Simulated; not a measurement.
# O_i in Na₂WO₄ by PBEsol and r²SCAN

An O interstitial, placed in a void with 8 neighbours (O_i) in Na₂WO₄ (Fd3̄m), in a supercell of 56 atoms, run with PBEsol and with r²SCAN, both on PBEsol geometries, the first with 2 × 2 × 2 k-points, the second with 1 × 1 × 1 k-points. Chemical potentials are those of the pure elements in each functional. For O this is the O-rich limit, where the defect costs the least; other conditions shift all charge states alike. Each panel has its own valence edge at zero. The table lists the levels that lie inside the gap in both.

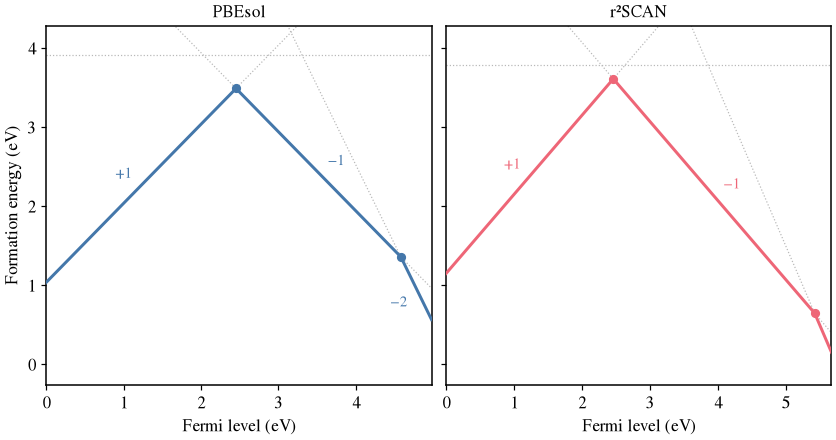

| level above the valence edge (eV) | PBEsol | r²SCAN |
| --- | --- | --- |
| ε(+1/−1) | 2.45 | 2.46 |
| ε(−1/−2) | 4.58 | 5.43 |
| gap | 4.98 | 5.67 |

The gap opens from 4.98 eV in PBEsol to 5.67 eV in r²SCAN. Through the gap the lowest state goes +1 → −1 → −2 in both. Of the levels inside both gaps, counted from each one's valence edge, ε(−1/−2) moves the most, up by 0.84 eV. The k-points differ too, so differences of a tenth of an eV needn't come from the functional. Charge states from +1 to −2 were run. Only this site was run; in some charge states another one may be lower. Dotted lines continue the other charge states.

Values given without a source come from calculations.

Measured cost of this study's runs, whether or not they are used above, all on 4 threads of Arm Neoverse V2, shared host:

| run | level | formula | atoms | charge | k-mesh | cutoff | runs | wall time |
| --- | --- | --- | --- | --- | --- | --- | --- | --- |
| relaxation of atoms | PBEsol | Na16W8O33 | 57 | -2 | 1×1×1 | 420 eV | 1 | 62 s |
| relaxation of atoms | PBEsol, spin-polarised | Na16W8O33 | 57 | -2 to +1 | 1×1×1 | 420 eV | 4 | 2.2 to 11 min each |
| relaxation of atoms | PBEsol | Na2WO4 | 56 | 0 | 1×1×1 | 420 eV | 1 | 10 s |
| SCF and bands | PBEsol | Na2WO4 | 14 | 0 | 5×5×5 | 420 eV | 2 | 5.1 to 5.5 s each |
| SCF, from a saved state | PBEsol | Na16W8O33 | 57 | -2 | 2×2×2 | 420 eV | 1 | 51 s |
| SCF, from a saved state | PBEsol, spin-polarised | Na16W8O33 | 57 | 0 | 2×2×2 | 420 eV | 4 | 2.7 to 7.2 min each |
| SCF and fields at the nuclei, from a saved state | PBEsol, spin-polarised | Na16W8O33 | 57 | -2 to +1 | 2×2×2 | 420 eV | 4 | 89 s to 2 min each |
| SCF | PBEsol | Na2WO4 | 56 | 0 | 2×2×2 | 420 eV | 1 | 8.8 s |
| place-levels (post-processing) | PBEsol | Na16W8O33 | 57 | 0 | – | – | 1 | 0.54 s |
| SCF | r2SCAN | Na16W8O33 | 57 | -2 | 1×1×1 | 500 eV | 1 | 26 s |
| SCF | r2SCAN, spin-polarised | Na16W8O33 | 57 | -2 to +1 | 1×1×1 | 500 eV | 4 | 78 s to 2.5 min each |
| SCF | r2SCAN | Na2WO4 | 56 | 0 | 1×1×1 | 500 eV | 1 | 16 s |
| SCF and bands | r2SCAN | Na2WO4 | 14 | 0 | 5×5×5 | 500 eV | 1 | 14 s |
| place-levels (post-processing) | r2SCAN | Na16W8O33 | 57 | 0 | – | – | 1 | 0.29 s |

Each time is that of one step. Some steps read the files of earlier runs, which need not all be listed here.
